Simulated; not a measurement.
# Se_C in MgAl2C2 (P-3m1), charge 0, part 2 of 2

Wanted: the geometry of Se_C at charge 0 in MgAl2C2 (P-3m1), and the states that it brings. We take a cell of 90 host atoms with 1 C taken out and 1 Se put in.

Plane-wave PAW DFT, PBEsol; relaxation and single points of a defect supercell.

So far: The starting structure; Geometry, PBEsol.

## 3. Single point on the relaxed structure

Level of this step: plane-wave PAW DFT, PBEsol; single point of a neutral defect supercell on the structure relaxed with PBEsol.

This run also reports how far each state near the gap is spread.

Contents of q0.point/input.yaml:

```yaml
crystal:
  checkpoint: "../q0.relax.run"
  host: checkpoint
basis:
  ecutwfc: 420
  xc_grid: 2
hamiltonian:
  xc: pbesol
kpoints:
  mp_grid: { grid: [1, 1, 1], shift: [0.25, 0.25, 0.25] }
scf:
  occupations: { method: fixed }
  max_iter: 60
output:
  forces: true
  eigenvalues: true
  charged_corrections:
    epsilon: [7.69, 7.69, 8.95]
    static_epsilon: [16.28, 16.28, 31.77]
    defect_position: [0.555556, 0.444444, 0.36496]
  eigenstates: { localisation: true }
  populations: true
  band_densities: [{ bands: [v1, v1] }, { bands: [c1, c1] }]
  write_density: true
  write_potential: true
  volumetric_format: npy
checkpoint:
  read: "../q0.relax.run"
  write: "../q0.point.run"
  compress: false
  write_wavefunctions: false
  write_every: 100000
```

On the command line:

```console
$ dft run input.yaml --threads 4 --pin off --max-ram 6594MiB --backend cpu --events-out ev --progress --plain --runs-dir out
```

Numbers of over 12 decimals in the logs are rounded to 6 here.

The program printed:

```text
[...]
crystal.checkpoint: the structure is that of <dir>, a `relax` run, at its step 8: its result, under pbesol at a charge of 0 e; 90 atoms read, 0 with a starting moment; crystal.structure_sha256 for this input is
[...]
Crystal: 90 atoms, lattice volume = 1025.713 Å³
Basis set: ecut = 420 eV, 20007 PW (Γ), exchange–correlation on 144×144×160 points (8 copies of the dense FFT grid, shifted against one another)
Bands: 312, of which v1, the nominal top of the filled ones, is band 222 counted from 1 (221 counted from 0)
Symmetry: 1 space group operations
[...]
k-points: 1
[...]
Stability of the state it starts from, as read at its close in the unpolarized treatment: not read negative (Ritz values of 1 − χ₀K, real part plus size of imaginary part, from 1.1 to 1.7, by its mixing steps under no symmetry)
[...]
SCF iter   1: F=—  HF=-67365.271231 eV  |F-HF|=—  |Δ(HF+E_count)|=         —  Δρ=1.29e-6  dr2=2.93e-8  ethr=2.08e-11  ⟨swp⟩=3.0  Hψ=733  notcnv=0
[...]
SCF iter   2: F=-67365.271231 eV  HF=-67365.271231 eV  |F-HF|=1.16e-10  |Δ(HF+E_count)|=   3.35e-9  Δρ=5.29e-7  dr2=2.59e-9  ethr=6.59e-12  ⟨swp⟩=7.0  Hψ=1326  notcnv=0
SCF 1 converged in 2 iterations: F = -67365.271231 eV  dr2 = 2.59e-9
[...]
SCF converged after 2 iterations
Free energy (F): -67365.271231 eV
[...]
Internal energy: -67365.271231 eV  (E = F + TS)
E sigma→0 (E₀):  -67365.271231 eV
Fermi energy:    10.639057 eV
[...]
--- Forces (eV/Å), atoms counted from 1 ---
  atom   1  Mg    -0.00068582     0.00040292    -0.00290697
  atom   2  Al    -0.00094411    -0.00073930    -0.00333662
  [... 30 atoms left out ...]
  atom  33  Al     0.00250221    -0.00575122     0.00493697
  [... 8 atoms left out ...]
  atom  42  Al     0.00026496    -0.00076417     0.00948420
  atom  43  Al    -0.00624593     0.00413778     0.00243392
  atom  44  C     -0.00113142    -0.00020247    -0.00573915
  atom  45  Se     0.00016406     0.00131769    -0.00879923
  atom  46  Mg    -0.00059682    -0.00225527     0.00318738
  [... 26 atoms left out ...]
  atom  73  Al     0.00632549     0.00518925     0.00340692
  atom  74  C      0.00061787    -0.00038843    -0.00197634
  [... 1 atom left out ...]
  atom  76  Mg     0.00509057    -0.00347291     0.00264615
  [... 9 atoms left out ...]
  atom  86  Mg     0.00204629     0.00097538     0.00409916
  [... 4 atoms left out ...]
  max |Σ_I F_I| component: 6.49e-6 eV/Å
--- Band table (eV) ---
[...]
--- Löwdin populations: 90 sites ---
  site symbol       q [e]
     0     Mg      8.3794
     1     Al      2.4299
  [... 30 atoms left out ...]
    32     Al      2.4233
  [... 8 atoms left out ...]
    41     Al      2.5116
    42     Al      2.4267
    43      C      5.2618
    44     Se     16.4319
    45     Mg      8.3997
  [... 26 atoms left out ...]
    72     Al      2.4247
    73      C      5.2506
  [... 1 atom left out ...]
    75     Mg      8.4051
  [... 9 atoms left out ...]
    85     Mg      8.4021
  [... 4 atoms left out ...]
  spilling = 0.009592 (of n_electrons = 444.000000)
--- Band densities, each state counted as filled ---
  window                                       electrons  max residual (eV)  cut levels
  bands: [v1, v1]                               2.000000             3.5e-9           0
  bands: [c1, c1]                               2.000000             4.2e-5           0
```

Wall time 15 s (4 threads of Arm Neoverse V2, shared host); peak memory 1.9 GiB; 59 s of CPU time.

States next to the filling edge at the first k-point, on the run's own zero (eigenstates.tsv). The participation number counts the atoms that a state is spread over, of 90; bands count from 0.

```
spin  band  energy (eV)  occupation  participation  largest share on  share
both   216        8.033        2.00           44.6               C65   0.04
both   217        8.261        2.00           43.1               C49   0.04
both   218        8.436        2.00           53.6               C79   0.03
both   219        8.491        2.00           49.8               C39   0.04
both   220        8.519        2.00           50.1               C49   0.03
both   221       10.639        2.00           72.0              Al42   0.03
both   222       10.865        0.00           83.5              Al73   0.02
both   223       11.083        0.00           74.5              Al87   0.02
both   224       11.143        0.00           82.7              Al43   0.02
both   225       11.295        0.00           80.8              Al42   0.02
both   226       11.625        0.00           83.6              Al73   0.02
```

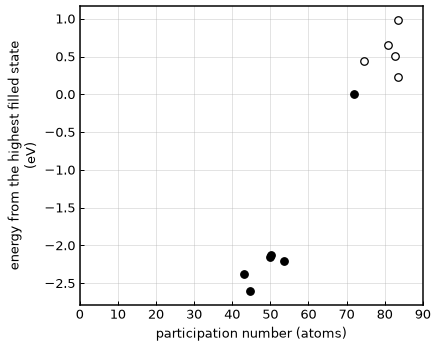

States next to the filling edge at the first k-point: energy against spread. Filled marks are occupied, open marks empty.

Under PBEsol at one point at (¼, ¼, ¼), the highest filled state is spread over 72 of 90 atoms, and the lowest empty one, 0.23 eV above it, is spread over 84 of 90 atoms.

Löwdin populations of the atoms near the centre, and their excess over far atoms of the same element, which can also hold differences between inequivalent host sites (the log counts sites from 0):

```
atom  distance from the centre (Å)  electrons  excess
Se45                          0.27     16.432       -
Al43                          2.31      2.427   0.024
Al33                          2.33      2.423   0.021
Al73                          2.34      2.425   0.022
Al42                          2.37      2.512   0.109
Mg86                          2.73      8.402   0.015
Mg46                          2.74      8.400   0.012
Mg76                          2.74      8.405   0.018
```

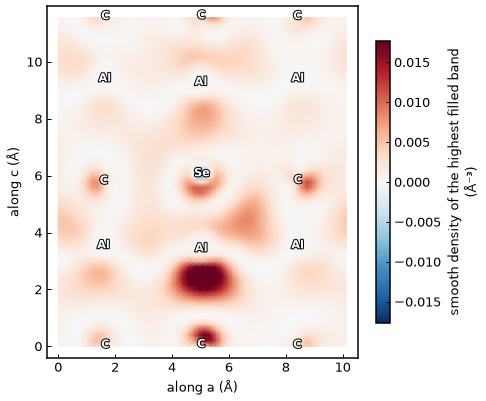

Smooth density of the highest filled band in the ac plane at fractional y = 0.444, through the centre, with atoms of Al and C and Se within 0.45 Å of it.

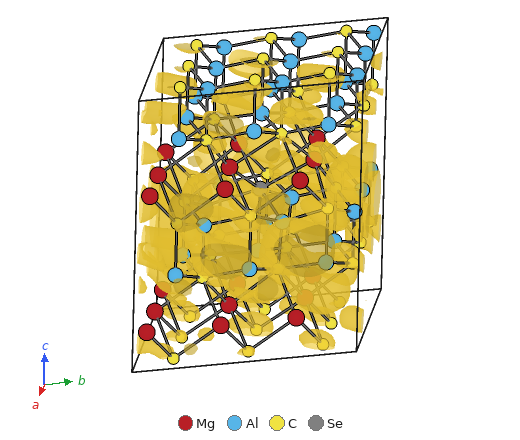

Surfaces of smooth density of the highest filled band = ±0.0035 Å⁻³, which hold about 50 % of the integral of its size. The two colours are the two signs.

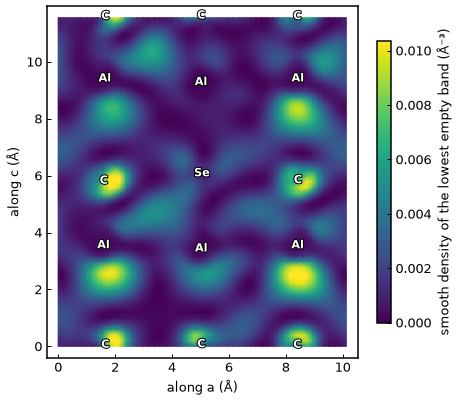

Smooth density of the lowest empty band in the ac plane at fractional y = 0.444, through the centre, with atoms of Al and C and Se within 0.45 Å of it.

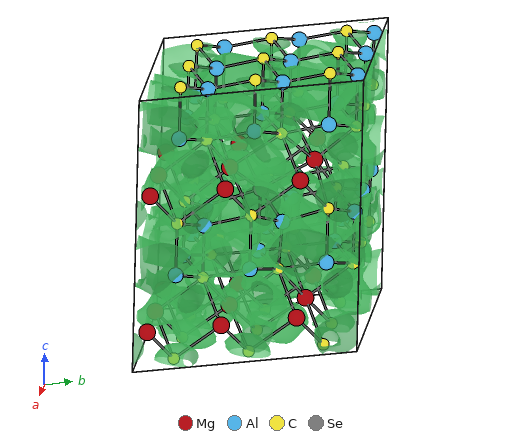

Surface of smooth density of the lowest empty band = 0.0022 Å⁻³, which holds about 70 % of the integral of its size.

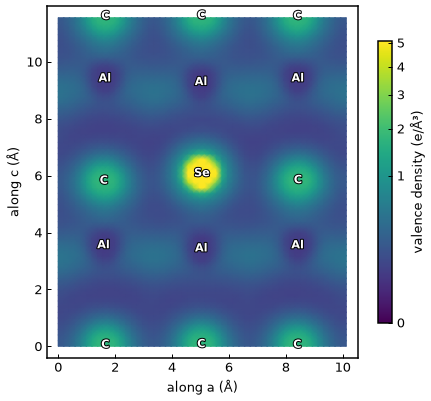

Valence density in the ac plane at fractional y = 0.444, through the centre, with atoms of Al and C and Se within 0.45 Å of it. It is the smooth field of the valence electrons, not physical close to the nuclei. The colour scale is stretched toward low values.

## 4. A variation

A result that moves with a numerical setting isn't converged in it, so settings are changed against the first run's last step.

Contents of q0.try0/input.yaml:

```yaml
crystal:
  lattice:
    - [10.1268094, 0.0, 0.0]
    - [-5.0634047, 8.7700742, 0.0]
    - [0.0, 0.0, 11.54914966]
  atoms:
    - { symbol: Mg, position: [-0.00109421, 0.00026953, -0.00423037] }
    - { symbol: Al, position: [0.21744474, 0.1072041, 0.16855387] }
[... 30 atom lines left out ...]
    - { symbol: Al, position: [0.42671708, 0.18659126, 0.31580037] }
    - { symbol: C, position: [0.44316333, 0.21808523, 0.13608499] }
[... 7 atom lines left out ...]
    - { symbol: Al, position: [0.55613799, 0.44235004, 0.16037104] }
    - { symbol: Al, position: [0.42773785, 0.57179652, 0.31710635] }
    - { symbol: C, position: [0.44365665, 0.55486602, 0.13758894] }
    - { symbol: Se, position: [0.55638281, 0.44454909, 0.38858943] }
    - { symbol: Mg, position: [0.30348567, 0.31860342, 0.50524287] }
[... 8 atom lines left out ...]
    - { symbol: C, position: [0.55874213, 0.78269011, 0.36623554] }
[... 17 atom lines left out ...]
    - { symbol: Al, position: [0.81396049, 0.5734395, 0.31644349] }
    - { symbol: C, position: [0.78094735, 0.55593507, 0.1365231] }
[... 1 atom line left out ...]
    - { symbol: Mg, position: [0.68136391, 0.31812055, 0.50608053] }
[... 9 atom lines left out ...]
    - { symbol: Mg, position: [0.68084542, 0.69561897, 0.50569745] }
[... 3 atom lines left out ...]
    - { symbol: C, position: [0.88793949, 0.77706012, 0.86572257] }
  host:
    repeats: [3, 3, 2]
    atoms:
      - { symbol: Mg, position: [0.0, 0.0, 0.0] }
      - { symbol: Al, position: [0.66666667, 0.33333333, 0.35000189] }
      - { symbol: Al, position: [0.33333333, 0.66666667, 0.64999811] }
      - { symbol: C, position: [0.33333333, 0.66666667, 0.26931918] }
      - { symbol: C, position: [0.66666667, 0.33333333, 0.73068082] }
basis:
  ecutwfc: 420
  xc_grid: 2
hamiltonian:
  xc: pbesol
kpoints:
  mp_grid: { grid: [1, 1, 1], shift: [0.0, 0.0, 0.0] }
scf:
  occupations: { method: fixed }
  max_iter: 60
output:
  forces: true
  eigenvalues: true
  charged_corrections:
    epsilon: [7.69, 7.69, 8.95]
    static_epsilon: [16.28, 16.28, 31.77]
    defect_position: [0.555556, 0.444444, 0.36496]
```

The program printed:

```text
[... repeated set-up lines and file paths are left out, and long positions are rounded to six places ...]
Engine: dft, aarch64-unknown-linux-gnu
Pseudopotentials: kind: paw
Pseudopotential: Mg, paw, valence charge 10, recommended cutoff 420 eV (normal), Mg.paw
Pseudopotential: Al, paw, valence charge 3, recommended cutoff 420 eV (normal), Al.paw
Pseudopotential: C, paw, valence charge 4, recommended cutoff 420 eV (normal), C.paw
Pseudopotential: Se, paw, valence charge 16, recommended cutoff 420 eV (normal), Se.paw
Functional definition: PBEsol
  exchange = pbesol_x
  correlation = pbesol_c
Crystal: 90 atoms, lattice volume = 1025.713 Å³
Basis set: ecut = 420 eV, 20007 PW (Γ), exchange–correlation on 144×144×160 points (8 copies of the dense FFT grid, shifted against one another)
Bands: 312, of which v1, the nominal top of the filled ones, is band 222 counted from 1 (221 counted from 0)
Symmetry: 1 space group operations
Space group: P1 (ITA 1), of the structure as read, at distance tolerance 1.0e-4 Å
k-points: 1
Non-local potential: Mg, projectors of the file, l = 0: 3, l = 1: 2, l = 2: 1
Non-local potential: Al, projectors of the file, l = 0: 2, l = 1: 2, l = 2: 1
Non-local potential: C, projectors of the file, l = 0: 2, l = 1: 2, l = 2: 1
Non-local potential: Se, projectors of the file, l = 0: 2, l = 1: 2, l = 2: 3, l = 3: 1
PAW form: soft (Blöchl's): semilocal exchange-correlation on the pseudo side does not see the compensation charge
PAW frozen core: Mg, regenerated for the run's functional, and the local potential with it (the file was generated under x = pbe(κ = 0.804, μ = 0.219515), c = pbe(β = 0.066725))
[...]
automatic band count: iteration 16 solves 312 bands in place of 257: the levels no longer show a gap clear of their residuals, so the SCF keeps every band
[...]
iteration 31: the SCF's residuals had fallen too slowly under its mixing. It goes on by minimising its free energy, and can end on another state than longer mixing would; [...]
[...]
SCF iter  51: F=—  HF=-67355.430831 eV  |F-HF|=—  |Δ(HF+E_count)|=   1.97e-3  Δρ=1.71e-3  dr2=1.03e-1  ethr=2.25e-7  ⟨swp⟩=2.0  Hψ=227  notcnv=0
SCF iter  52: F=—  HF=-67355.427305 eV  |F-HF|=—  |Δ(HF+E_count)|=   3.53e-3  Δρ=1.79e-3  dr2=1.19e-1  ethr=2.25e-7  ⟨swp⟩=2.0  Hψ=371  notcnv=0
SCF iter  53: F=—  HF=-67355.428430 eV  |F-HF|=—  |Δ(HF+E_count)|=   1.13e-3  Δρ=2.62e-3  dr2=2.37e-1  ethr=2.25e-7  ⟨swp⟩=2.0  Hψ=227  notcnv=0
SCF iter  54: F=—  HF=-67355.427786 eV  |F-HF|=—  |Δ(HF+E_count)|=   6.45e-4  Δρ=1.70e-3  dr2=1.03e-1  ethr=2.25e-7  ⟨swp⟩=1.0  Hψ=226  notcnv=0
SCF iter  55: F=—  HF=-67355.426910 eV  |F-HF|=—  |Δ(HF+E_count)|=   8.76e-4  Δρ=2.06e-3  dr2=1.57e-1  ethr=2.25e-7  ⟨swp⟩=1.0  Hψ=226  notcnv=0
SCF iter  56: F=—  HF=-67355.427858 eV  |F-HF|=—  |Δ(HF+E_count)|=   9.48e-4  Δρ=1.53e-3  dr2=8.06e-2  ethr=2.25e-7  ⟨swp⟩=1.0  Hψ=226  notcnv=0
SCF iter  57: F=—  HF=-67355.427335 eV  |F-HF|=—  |Δ(HF+E_count)|=   5.23e-4  Δρ=2.08e-3  dr2=1.60e-1  ethr=2.25e-7  ⟨swp⟩=1.0  Hψ=226  notcnv=0
SCF iter  58: F=—  HF=-67355.427486 eV  |F-HF|=—  |Δ(HF+E_count)|=   1.51e-4  Δρ=1.45e-3  dr2=7.20e-2  ethr=2.25e-7  ⟨swp⟩=7.0  Hψ=1317  notcnv=0
SCF iter  59: F=—  HF=-67355.427777 eV  |F-HF|=—  |Δ(HF+E_count)|=   2.91e-4  Δρ=2.50e-3  dr2=2.15e-1  ethr=2.25e-7  ⟨swp⟩=3.0  Hψ=1054  notcnv=0  recentre
SCF iter  60: F=—  HF=-67355.426980 eV  |F-HF|=—  |Δ(HF+E_count)|=   7.97e-4  Δρ=1.48e-3  dr2=7.71e-2  ethr=2.25e-7  ⟨swp⟩=3.0  Hψ=763  notcnv=0
Error: did not converge after 60 iterations: dr2 = 7.71e-2 (threshold 1.00e-7), under the density mixer `msr1`, which `scf.mixing.algorithm: auto` chose by the deck's other keys (type `scf.mixing.algorithm: msr1` to keep it); [...]
```

The job ended after 97 s (4 threads; peak memory 1.4 GiB).

The column dr2 measures how far the density is from self-consistency, as an energy; F and HF (Harris–Foulkes) agree once it is small.

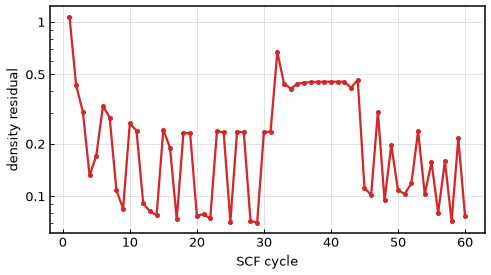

Residual by cycle in this run.

No converged result was reached; the numbers in the log don't describe the system.

After 60 cycles the residual stands at 0.077, against 0.24 at cycle 31 and a least value of 0.071. The cap of 60 cycles in the input ended the loop.

The program's message: “Error: did not converge after 60 iterations: dr2 = 7.71e-2 (threshold 1.00e-7), under the density mixer `msr1`, which `scf.mixing.algorithm: auto` chose by the deck's other keys (type `scf.mixing.algo …”

What was changed: kpoints.mp_grid.shift = [0.0, 0.0, 0.0] (was [0.25, 0.25, 0.25]).

From the caveats of place-levels on the PBEsol run of this state at one point at (¼, ¼, ¼), each cut to its opening words:

- charge 0: a band-filling correction moves a carrier to the host's band edge, which changes its energy by -0.041 eV
- charge 0: its displacements don't fall off away from the defect: farther atoms stand 0.026 Å off the host's places

## 5. What came out

| Item | Value |
| --- | --- |
| charge | 0 |
| total moment | none, the run has no spin polarisation |
| energy gained in the first finished relaxation of this state as set up | 9.57 eV, from the randomly displaced start |
| largest displacement from the ideal sites | 0.33 Å |
| neighbours of Se45 | Al 2.39, Al 2.41, Al 2.41, Mg 2.58, Mg 2.59, Mg 2.60, Al 2.64 Å |
| move of Se45 off its site | 0.28 Å |
| highest filled state at the first k-point | spread over 72 of 90 atoms |
| lowest empty state at the first k-point | 0.23 eV above it, spread over 84 of 90 atoms |

What this shows: At charge 0 the cell relaxes by 9.57 eV from its start (a figure that depends in part on that start) in its first finished relaxation; after the last one (PBEsol) atoms stand up to 0.33 Å from the ideal sites; at the first k-point the highest filled state is spread over 72 of 90 atoms and the lowest empty one lies 0.23 eV above it. place-levels (PBEsol) holds charge 0 at 0 μB, and puts (+1/0) at 1.70 eV (with band filling) above the valence top, with a gap of 1.67 eV. The energy fell by 9.570 eV from the randomly displaced start; against the sites as typed, Al73 ends farthest off, by 0.33 Å, once the mean shift is taken out. Under PBEsol at one point at (¼, ¼, ¼), the place-levels run that reads this state adds a band-filling term of -0.04 eV, which it does where it finds carriers beyond a band edge of the host. Limits: one k-point off the zone centre stands for the whole zone; PBEsol makes the gap too small and tends to spread out bound carriers.

[Logs are printed without paths, hosts, clocks, repeated set-up lines and the standing remarks that a program may print on its own settings, such as how far it seeks lower states.]

[Hosts, paths, dates, database ids (printed as entryN), source tags and the programs' standing remarks are cut or masked in the printed files.]

[A defect's name tells the site on which it was built; relaxed atoms can leave that site.]

[For some hosts the program warned that the k-mesh of the response run may be too coarse for force constants and the static dielectric constant; such warnings are not shown here.]
